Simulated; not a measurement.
**64-atom supercell of zincblende ZnS**

Wanted: energy, pressure and frontier levels of the defect-free cell (PBEsol, HSE06 and r²SCAN).

All numbers are computed with an electronic-structure code (PAW, plane waves).

**What was measured.**

“Electronic, vibrational, and thermodynamic properties of ZnS (zincblende and rocksalt structure)”, 2009, arxiv:0911.5022 quotes, for a bulk crystal of Zn32S32 at 19 K: band gap 3.85 eV (direct).

The runs below are set against these values where they give the same quantity.

## (1) The starting cell

64 atoms (32 Zn, 32 S); a = 10.713 Å, b = 10.713 Å, c = 10.713 Å, α = 90.00°, β = 90.00°, γ = 90.00°.

Steps to follow: (2) PBEsol cell relaxation at the single k point (½, ½, ½), on 1 × data-centre GPU with 8 threads; (3) HSE06 single point at the Γ point alone, on 1 × data-centre GPU with 8 threads; (4) r²SCAN single point at the Γ point alone, on 1 × data-centre GPU with 8 threads.

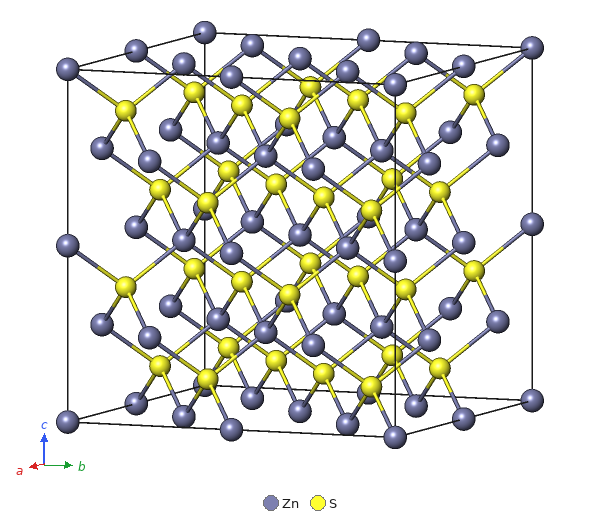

Start, viewed slightly off an axis; zinc blue, sulfur yellow. Atoms on faces are repeated.

## (2) Relaxing cell and atoms with PBEsol

Input file in.yaml:

```yaml
crystal:
  lattice:
    - [10.712536, 0.000000, 0.000000]
    - [0.000000, 10.712536, 0.000000]
    - [0.000000, 0.000000, 10.712536]
  atoms:
    - { symbol: Zn, position: [0.000000, 0.000000, 0.000000] }
    - { symbol: Zn, position: [0.000000, 0.000000, 0.500000] }
    - { symbol: Zn, position: [0.000000, 0.500000, 0.000000] }
    - { symbol: Zn, position: [0.000000, 0.500000, 0.500000] }
    - { symbol: Zn, position: [0.500000, 0.000000, 0.000000] }
    - { symbol: Zn, position: [0.500000, 0.000000, 0.500000] }
    - { symbol: Zn, position: [0.500000, 0.500000, 0.000000] }
    - { symbol: Zn, position: [0.500000, 0.500000, 0.500000] }
    - { symbol: Zn, position: [0.250000, 0.250000, 0.000000] }
    - { symbol: Zn, position: [0.250000, 0.250000, 0.500000] }
    - { symbol: Zn, position: [0.250000, 0.750000, 0.000000] }
    - { symbol: Zn, position: [0.250000, 0.750000, 0.500000] }
    - { symbol: Zn, position: [0.750000, 0.250000, 0.000000] }
    - { symbol: Zn, position: [0.750000, 0.250000, 0.500000] }
    - { symbol: Zn, position: [0.750000, 0.750000, 0.000000] }
    - { symbol: Zn, position: [0.750000, 0.750000, 0.500000] }
    - { symbol: Zn, position: [0.250000, 0.000000, 0.250000] }
    - { symbol: Zn, position: [0.250000, 0.000000, 0.750000] }
    - { symbol: Zn, position: [0.250000, 0.500000, 0.250000] }
    - { symbol: Zn, position: [0.250000, 0.500000, 0.750000] }
    - { symbol: Zn, position: [0.750000, 0.000000, 0.250000] }
    - { symbol: Zn, position: [0.750000, 0.000000, 0.750000] }
    - { symbol: Zn, position: [0.750000, 0.500000, 0.250000] }
    - { symbol: Zn, position: [0.750000, 0.500000, 0.750000] }
    - { symbol: Zn, position: [0.000000, 0.250000, 0.250000] }
    - { symbol: Zn, position: [0.000000, 0.250000, 0.750000] }
    - { symbol: Zn, position: [0.000000, 0.750000, 0.250000] }
    - { symbol: Zn, position: [0.000000, 0.750000, 0.750000] }
    - { symbol: Zn, position: [0.500000, 0.250000, 0.250000] }
    - { symbol: Zn, position: [0.500000, 0.250000, 0.750000] }
    - { symbol: Zn, position: [0.500000, 0.750000, 0.250000] }
    - { symbol: Zn, position: [0.500000, 0.750000, 0.750000] }
    - { symbol: S, position: [0.125000, 0.125000, 0.125000] }
    - { symbol: S, position: [0.125000, 0.125000, 0.625000] }
    - { symbol: S, position: [0.125000, 0.625000, 0.125000] }
    - { symbol: S, position: [0.125000, 0.625000, 0.625000] }
    - { symbol: S, position: [0.625000, 0.125000, 0.125000] }
    - { symbol: S, position: [0.625000, 0.125000, 0.625000] }
    - { symbol: S, position: [0.625000, 0.625000, 0.125000] }
    - { symbol: S, position: [0.625000, 0.625000, 0.625000] }
    - { symbol: S, position: [0.375000, 0.375000, 0.125000] }
    - { symbol: S, position: [0.375000, 0.375000, 0.625000] }
    - { symbol: S, position: [0.375000, 0.875000, 0.125000] }
    - { symbol: S, position: [0.375000, 0.875000, 0.625000] }
    - { symbol: S, position: [0.875000, 0.375000, 0.125000] }
    - { symbol: S, position: [0.875000, 0.375000, 0.625000] }
    - { symbol: S, position: [0.875000, 0.875000, 0.125000] }
    - { symbol: S, position: [0.875000, 0.875000, 0.625000] }
    - { symbol: S, position: [0.375000, 0.125000, 0.375000] }
    - { symbol: S, position: [0.375000, 0.125000, 0.875000] }
    - { symbol: S, position: [0.375000, 0.625000, 0.375000] }
    - { symbol: S, position: [0.375000, 0.625000, 0.875000] }
    - { symbol: S, position: [0.875000, 0.125000, 0.375000] }
    - { symbol: S, position: [0.875000, 0.125000, 0.875000] }
    - { symbol: S, position: [0.875000, 0.625000, 0.375000] }
    - { symbol: S, position: [0.875000, 0.625000, 0.875000] }
    - { symbol: S, position: [0.125000, 0.375000, 0.375000] }
    - { symbol: S, position: [0.125000, 0.375000, 0.875000] }
    - { symbol: S, position: [0.125000, 0.875000, 0.375000] }
    - { symbol: S, position: [0.125000, 0.875000, 0.875000] }
    - { symbol: S, position: [0.625000, 0.375000, 0.375000] }
    - { symbol: S, position: [0.625000, 0.375000, 0.875000] }
    - { symbol: S, position: [0.625000, 0.875000, 0.375000] }
    - { symbol: S, position: [0.625000, 0.875000, 0.875000] }
kpoints:
  mp_grid: { grid: [1, 1, 1], shift: [0.5, 0.5, 0.5] }
hamiltonian:
  xc: pbesol
scf:
  occupations: { method: fermi_dirac, width: 0.01 }
relax:
  f_tol: 0.03
  max_steps: 80
  escape_saddle: false
  adjacent_minimum: "off"
  cell: { fix: [shape] }
output:
  forces: true
  eigenvalues: true
  populations: true
```

The program printed:

```text
Pseudopotentials: kind: paw
Functional definition: PBEsol
  exchange = pbesol_x
  correlation = pbesol_c
Crystal: 64 atoms, lattice volume = 1229.354 Å³
Basis set: ecut = 420 eV, 23871 PW (Γ), exchange–correlation on 144×144×144 points (8 copies of the dense FFT grid, shifted against one another)
Bands: 352, of which v1, the nominal top of the filled ones, is band 288 counted from 1 (287 counted from 0)
Symmetry: 768 space group operations
Space group: F-43m (ITA 216), of the structure as read, at distance tolerance 1.1e-4 Å
k-points: 1
Non-local potential: Zn, projectors of the file, l = 0: 2, l = 1: 2, l = 2: 3, l = 3: 1
Non-local potential: S, projectors of the file, l = 0: 2, l = 1: 2, l = 2: 2
PAW form: soft (Blöchl's): semilocal exchange-correlation on the pseudo side does not see the compensation charge
PAW frozen core: Zn, regenerated for the run's functional, and the local potential with it (the file was generated under x = pbe(κ = 0.804, μ = 0.2195149727645171), c = pbe(β = 0.06672455060314922))
PAW frozen core: S, regenerated for the run's functional, and the local potential with it (the file was generated under x = pbe(κ = 0.804, μ = 0.2195149727645171), c = pbe(β = 0.06672455060314922))
PAW one-centre angular grid: Zn, 590 points (default); XC on 64 Gauss nodes
PAW one-centre angular grid: S, 110 points (default); XC on 64 Gauss nodes
Initial density: superposition of atomic densities (neutral atoms: chi_scale 0, normalization atom), corrected by the library's trained network
Initial wavefunctions: pseudopotential atomic-orbital guess
Functional: x = pbesol(κ = 0.804, μ = 0.12345679012345678), c = pbesol(β = 0.046)
SCF iter   1: F=—  HF=-133356.596479 eV  |F-HF|=—  |Δ(HF+E_count)|=         —  Δρ=4.57e-3  dr2=2.64e-1  ethr=1.77e-3  ⟨swp⟩=6.0  Hψ=1310  notcnv=0
preconditioner: auto → Resta (q_TF=auto, 2.404 Å⁻¹)  ε∞=6.7  [insulator: Δε(μ)=3.876 eV  Ē_g=10.683 eV  σ=0.010 eV  W_gap=1.00  n_scr=256 (ndim 8)  ℏωp=25.4 eV  f_vac=0.024  D(μ)=0.00/eV (n_scr^D=0)  ε∞_Penn≈6.7]
SCF iter   2: F=—  HF=-133356.546449 eV  |F-HF|=—  |Δ(HF+E_count)|=   5.00e-2  Δρ=1.64e-3  dr2=5.49e-2  ethr=4.58e-5  ⟨swp⟩=2.0  Hψ=669  notcnv=0  defer=56
SCF iter   3: F=—  HF=-133356.536287 eV  |F-HF|=—  |Δ(HF+E_count)|=   1.02e-2  Δρ=1.25e-3  dr2=1.26e-2  ethr=9.53e-6  ⟨swp⟩=2.0  Hψ=584  notcnv=0  defer=56
SCF iter   4: F=—  HF=-133356.531651 eV  |F-HF|=—  |Δ(HF+E_count)|=   4.64e-3  Δρ=2.89e-4  dr2=9.11e-4  ethr=2.19e-6  ⟨swp⟩=2.0  Hψ=536  notcnv=0  defer=56
SCF iter   5: F=—  HF=-133356.530968 eV  |F-HF|=—  |Δ(HF+E_count)|=   6.83e-4  Δρ=7.08e-5  dr2=9.58e-5  ethr=1.58e-7  ⟨swp⟩=2.0  Hψ=536  notcnv=0  defer=56
SCF iter   6: F=—  HF=-133356.536093 eV  |F-HF|=—  |Δ(HF+E_count)|=   5.12e-3  Δρ=3.00e-5  dr2=8.23e-6  ethr=1.66e-8  ⟨swp⟩=2.0  Hψ=584  notcnv=0  defer=56
SCF iter   7: F=—  HF=-133356.536104 eV  |F-HF|=—  |Δ(HF+E_count)|=   1.08e-5  Δρ=5.50e-6  dr2=3.29e-7  ethr=1.43e-9  ⟨swp⟩=2.0  Hψ=568  notcnv=0  defer=56
SCF iter   8: F=-133356.536104 eV  HF=-133356.536104 eV  |F-HF|=8.64e-9  |Δ(HF+E_count)|=   5.12e-7  Δρ=9.49e-7  dr2=1.00e-8  ethr=1.74e-11  ⟨swp⟩=13.0  Hψ=1854  notcnv=0
SCF 1 converged in 8 iterations: F = -133356.536104 eV  dr2 = 1.00e-8
relax step   1: F+E_penalty+E_count = -133356.53610426 eV  Δ(F+E_penalty+E_count) = +0.000e0 eV  max|allowed force component| = 5.563e-25 eV/Å  Δτ_max = 0.0000 Å  P = +0.368 GPa  Ω = 1229.354 Å³  fix = [alpha, beta, gamma, b/a, c/a]  (8 SCF iters, dr2 threshold 1.00e-7 eV, accepted)
[... 12 lines left out ...]
relax step   2: F+E_penalty+E_count = -133356.54026771 eV  Δ(F+E_penalty+E_count) = -4.163e-3 eV  max|allowed force component| = 2.346e-24 eV/Å  Δτ_max = 0.0000 Å  P = +0.141 GPa  Ω = 1232.884 Å³  energy of the carried Pulay correction = -1.439e-3 eV  fix = [alpha, beta, gamma, b/a, c/a]  (5 SCF iters, dr2 threshold 3.39e-7 eV, accepted)
[... 10 lines left out ...]
relax step   3: F+E_penalty+E_count = -133356.54034746 eV  Δ(F+E_penalty+E_count) = -7.975e-5 eV  max|allowed force component| = 4.276e-26 eV/Å  Δτ_max = 0.0000 Å  P = +0.001 GPa  Ω = 1235.074 Å³  energy of the carried Pulay correction = -2.329e-3 eV  fix = [alpha, beta, gamma, b/a, c/a]  (6 SCF iters, dr2 threshold 4.94e-8 eV, accepted)
[... 9 lines left out ...]
relax step   4: F+E_penalty+E_count = -133356.54566471 eV  Δ(F+E_penalty+E_count) = -5.317e-3 eV  max|allowed force component| = 1.031e-25 eV/Å  Δτ_max = 0.0000 Å  P = -0.001 GPa  Ω = 1235.074 Å³  fix = [alpha, beta, gamma, b/a, c/a]  stress off target by 8.42e-4 GPa on what of the cell is left free  SCF on the basis re-selected at this cell (its energy is not comparable with the rows above)  (5 S [...]
SCF converged after 5 iterations
Free energy (F): -133356.545665 eV
Harris-Foulkes:  -133356.545665 eV  (|F-HF|=8.73e-11)
Internal energy: -133356.545665 eV  (E = F + TS)
E sigma→0 (E₀):  -133356.545665 eV
Fermi energy:    7.461000 eV
--- Per-component energies (eV) ---
  E_band       = 216.296656
  E_kinetic    = 7641.025359
  E_local      = -64887.547126  (includes V_loc(G=0)·N_el)
  E_nonlocal   = 20606.187654
  E_hartree    = 27091.871315
  E_xc         = -7427.215109
  E_vxc        = -4489.569354  (∫ρ·V_xc dr)
  E_paw        = -76005.362435  (= ΣΔE_a)
  E_vpaw       = -12837.534634  (= ΣTr[D̂ρ^β])
  E_aug_tail   = -0.011586  (compensation charges beyond the density's cutoff)
  E_ewald      = -40402.991471
  E_core_change = 27.497735  (= ΣΔE_core)
  E_smearing   = -0.000000  (= −TS)
  E_closure    = 0.000000  (closes the sum)
  Σ components = -133356.545665   (vs F -133356.545665, Δ=0.00e0)
--- Forces (eV/Å), atoms counted from 1 ---
  atom   1  Zn     0.00000000    -0.00000000    -0.00000000
  atom   2  Zn     0.00000000    -0.00000000    -0.00000000
  atom   3  Zn    -0.00000000    -0.00000000     0.00000000
  atom   4  Zn    -0.00000000    -0.00000000    -0.00000000
  atom   5  Zn     0.00000000    -0.00000000    -0.00000000
  atom   6  Zn     0.00000000    -0.00000000    -0.00000000
  atom   7  Zn    -0.00000000    -0.00000000    -0.00000000
  atom   8  Zn     0.00000000    -0.00000000    -0.00000000
  atom   9  Zn     0.00000000    -0.00000000     0.00000000
  atom  10  Zn     0.00000000    -0.00000000    -0.00000000
  atom  11  Zn     0.00000000     0.00000000    -0.00000000
  atom  12  Zn     0.00000000     0.00000000     0.00000000
  atom  13  Zn     0.00000000    -0.00000000    -0.00000000
  atom  14  Zn     0.00000000    -0.00000000    -0.00000000
  atom  15  Zn    -0.00000000     0.00000000    -0.00000000
  atom  16  Zn     0.00000000     0.00000000    -0.00000000
  atom  17  Zn     0.00000000    -0.00000000    -0.00000000
  atom  18  Zn     0.00000000     0.00000000    -0.00000000
  atom  19  Zn     0.00000000     0.00000000    -0.00000000
  atom  20  Zn     0.00000000     0.00000000    -0.00000000
  atom  21  Zn    -0.00000000    -0.00000000    -0.00000000
  atom  22  Zn    -0.00000000    -0.00000000    -0.00000000
  atom  23  Zn    -0.00000000    -0.00000000    -0.00000000
  atom  24  Zn    -0.00000000    -0.00000000    -0.00000000
  atom  25  Zn     0.00000000    -0.00000000    -0.00000000
  atom  26  Zn     0.00000000     0.00000000    -0.00000000
  atom  27  Zn    -0.00000000    -0.00000000    -0.00000000
  atom  28  Zn     0.00000000    -0.00000000    -0.00000000
  atom  29  Zn     0.00000000    -0.00000000    -0.00000000
  atom  30  Zn     0.00000000    -0.00000000     0.00000000
  atom  31  Zn     0.00000000     0.00000000    -0.00000000
  atom  32  Zn     0.00000000     0.00000000    -0.00000000
  atom  33  S      0.00000000     0.00000000    -0.00000000
  atom  34  S      0.00000000     0.00000000    -0.00000000
  atom  35  S      0.00000000     0.00000000     0.00000000
  atom  36  S      0.00000000     0.00000000     0.00000000
  atom  37  S      0.00000000    -0.00000000    -0.00000000
  atom  38  S      0.00000000    -0.00000000    -0.00000000
  atom  39  S      0.00000000    -0.00000000     0.00000000
  atom  40  S      0.00000000     0.00000000    -0.00000000
  atom  41  S      0.00000000     0.00000000     0.00000000
  atom  42  S      0.00000000     0.00000000    -0.00000000
  atom  43  S      0.00000000     0.00000000     0.00000000
  atom  44  S      0.00000000     0.00000000    -0.00000000
  atom  45  S      0.00000000    -0.00000000    -0.00000000
  atom  46  S      0.00000000     0.00000000    -0.00000000
  atom  47  S      0.00000000     0.00000000     0.00000000
  atom  48  S      0.00000000     0.00000000    -0.00000000
  atom  49  S      0.00000000     0.00000000     0.00000000
  atom  50  S      0.00000000     0.00000000    -0.00000000
  atom  51  S      0.00000000    -0.00000000    -0.00000000
  atom  52  S      0.00000000     0.00000000     0.00000000
  atom  53  S      0.00000000     0.00000000    -0.00000000
  atom  54  S      0.00000000     0.00000000     0.00000000
  atom  55  S      0.00000000     0.00000000     0.00000000
  atom  56  S      0.00000000     0.00000000     0.00000000
  atom  57  S      0.00000000     0.00000000    -0.00000000
  atom  58  S      0.00000000     0.00000000    -0.00000000
  atom  59  S      0.00000000    -0.00000000     0.00000000
  atom  60  S      0.00000000     0.00000000     0.00000000
  atom  61  S      0.00000000    -0.00000000    -0.00000000
  atom  62  S      0.00000000    -0.00000000    -0.00000000
  atom  63  S      0.00000000    -0.00000000    -0.00000000
  atom  64  S      0.00000000    -0.00000000    -0.00000000
  max |Σ_I F_I| component: 2.67e-24 eV/Å
--- Stress (GPa, compression-positive) ---
       -0.000842       0.000000       0.000000
        0.000000      -0.000842      -0.000000
        0.000000      -0.000000      -0.000842
  P = ⅓ Tr σ = -0.0008 GPa (-0.008 kbar)
--- Band table (eV) ---
  k-point 0: bands = [... 276 lower levels ..., "5.5070", "5.5070", "5.5070", "5.5070", "5.5070", "5.5070", "5.5070", "5.5070", "5.5070", "5.5070", "5.5070", "5.5070", "9.4080", "9.4080", "9.4080", "9.4080", "9.4080", "9.4080", "9.4080", "9.4080", "10.1775", "10.1775", "10.1775", "10.1775", ... 52 higher levels ...]
--- Relaxed structure (3 steps of the walk, 3 accepted, 1 SCFs on fresh bases) ---
  F+E_penalty+E_count = -133356.54566471 eV   max|allowed force component| = 1.031e-25 eV/Å   (the final SCF, on the basis selected at the relaxed cell)
  cell:  # Å, volume = 1235.0738 Å³
    - [10.729125077328366, -1.2417793471513158e-97, -8.945398308858609e-98]
    - [-1.2417793471513158e-97, 10.729125077328366, 0.0]
    - [-8.945398308858609e-98, 0.0, 10.729125077328366]
  atoms:
    - { symbol: Zn, position: [2.4506586009932404e-38, 1.787728583865388e-38, -2.16716251427585e-38] }
    - { symbol: Zn, position: [2.4506742283345663e-38, 4.1286239453014323e-38, 0.5] }
[... 62 atoms left out; the next input holds them all, rounded ...]
--- Löwdin populations: 64 sites ---
  site symbol       q [e]
     0     Zn     10.7216
     1     Zn     10.7216
     2     Zn     10.7216
     3     Zn     10.7216
     4     Zn     10.7216
     5     Zn     10.7216
     6     Zn     10.7216
     7     Zn     10.7216
     8     Zn     10.7216
     9     Zn     10.7216
    10     Zn     10.7216
    11     Zn     10.7216
    12     Zn     10.7216
    13     Zn     10.7216
    14     Zn     10.7216
    15     Zn     10.7216
    16     Zn     10.7216
    17     Zn     10.7216
    18     Zn     10.7216
    19     Zn     10.7216
    20     Zn     10.7216
    21     Zn     10.7216
    22     Zn     10.7216
    23     Zn     10.7216
    24     Zn     10.7216
    25     Zn     10.7216
    26     Zn     10.7216
    27     Zn     10.7216
    28     Zn     10.7216
    29     Zn     10.7216
    30     Zn     10.7216
    31     Zn     10.7216
    32      S      7.0762
    33      S      7.0762
    34      S      7.0762
    35      S      7.0762
    36      S      7.0762
    37      S      7.0762
    38      S      7.0762
    39      S      7.0762
    40      S      7.0762
    41      S      7.0762
    42      S      7.0762
    43      S      7.0762
    44      S      7.0762
    45      S      7.0762
    46      S      7.0762
    47      S      7.0762
    48      S      7.0762
    49      S      7.0762
    50      S      7.0762
    51      S      7.0762
    52      S      7.0762
    53      S      7.0762
    54      S      7.0762
    55      S      7.0762
    56      S      7.0762
    57      S      7.0762
    58      S      7.0762
    59      S      7.0762
    60      S      7.0762
    61      S      7.0762
    62      S      7.0762
    63      S      7.0762
  spilling = 0.011232 (of n_electrons = 576.000000)
```

Wall time 5.1 s (1 × data-centre GPU with 8 threads, shared host); peak host memory 2 GiB.

Step by step (solves on a freshly chosen basis count as rows, and their energies jump a little):

```
accepted step  energy change (eV)  largest force component (eV/Å)  SCF cycles  pressure (GPa)
            1               0.000                           0.000           8            0.37
            2              -0.004                           0.000           5            0.14
            3              -0.004                           0.000           6            0.00
            4              -0.010                           0.000           5            0.00
```

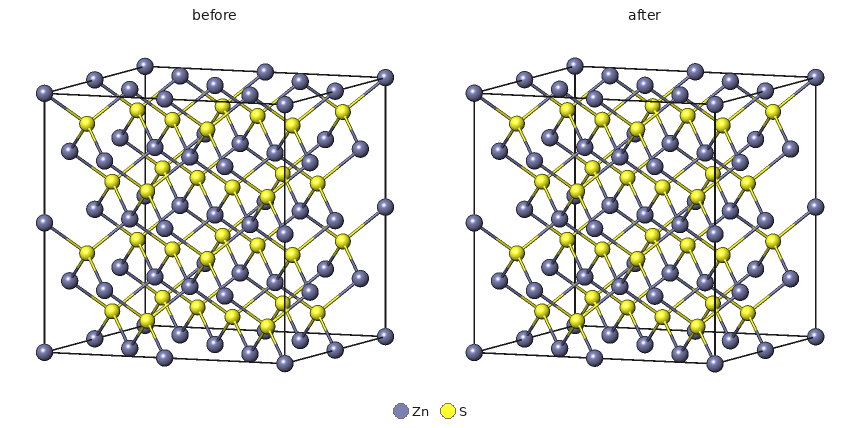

The cell before and after the relaxation.

|  | before | after | change |
| --- | --- | --- | --- |
| a (Å) | 10.713 | 10.729 | +0.15 % |
| b (Å) | 10.713 | 10.729 | +0.15 % |
| c (Å) | 10.713 | 10.729 | +0.15 % |
| volume (Å³/atom) | 19.209 | 19.298 | +0.47 % |

Bond lengths by pair after relaxation (within a distance cut, which drops stretched bonds):

```
pair  count  mean (Å)  spread (Å)  least   most
S–Zn    128     2.323       0.000  2.323  2.323
```

Spacing of the frontier levels at the single k point (½, ½, ½): 3.90 eV (5.507 to 9.408 eV).

[end of part 1 of 3]
